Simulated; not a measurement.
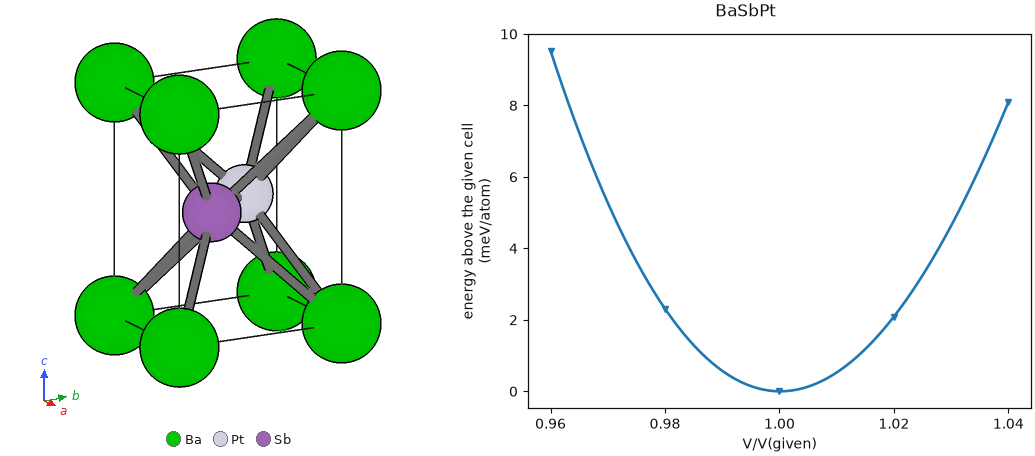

The figure shows the energy above the given cell against V/V(given) for BaSbPt, space group P-6m2 (No. 187). The conventional cell is drawn beside the plot.

Structure:
```cif
data_structure
_symmetry_space_group_name_H-M 'P 1'
_symmetry_Int_Tables_number 1
_cell_length_a 4.5394
_cell_length_b 4.5394
_cell_length_c 4.5672
_cell_angle_alpha 90.000
_cell_angle_beta 90.000
_cell_angle_gamma 120.000
_cell_volume 81.50
loop_
_atom_site_label
_atom_site_type_symbol
_atom_site_fract_x
_atom_site_fract_y
_atom_site_fract_z
_atom_site_occupancy
Ba1 Ba 0.00000 0.00000 0.00000 1
Pt1 Pt 0.33333 0.66667 0.50000 1
Sb1 Sb 0.66667 0.33333 0.50000 1
```

Computed with an electronic-structure code: plane-wave density functional theory, PAW datasets, Gaussian smearing 0.05 eV: equation of state, the given zero-pressure cell scaled in volume with shape and atoms relaxed. Level: PBEsol with D3(BJ), no spin polarisation. The state reached is without moments.

- exact exchange fraction: 0
- fraction rule: fixed
- exchange screening: 0 1/Å
- wave cutoff: 420 eV
- k mesh: 6×6×6

V(given) is 27.17 Å³/atom.

From this curve and the settings, what does the calculation give for the pressure at the same points?

The pressure falls from 2.91 GPa at V/V(given) 0.96 to −2.25 GPa at 1.04, and changes sign near 1.00.

```
V/V(given)  pressure (GPa)
      0.96            2.91
      0.98            1.35
      1.00            0.05
      1.02           -1.14
      1.04           -2.25
```

Keep in mind: no spin-orbit coupling, which matters for these elements.

Cost: 5 of the runs behind this (inputs of 3 atoms) took 4.8 to 8.5 s of wall time each (median 6.8 s), on 4 threads of Arm Neoverse V1. Launch command: `dft run input.yaml --threads 4 --pin off --max-ram 8192MiB --backend cpu --events-out ev --progress --plain --runs-dir out`. The hosts were shared with other jobs. The program was a development build.
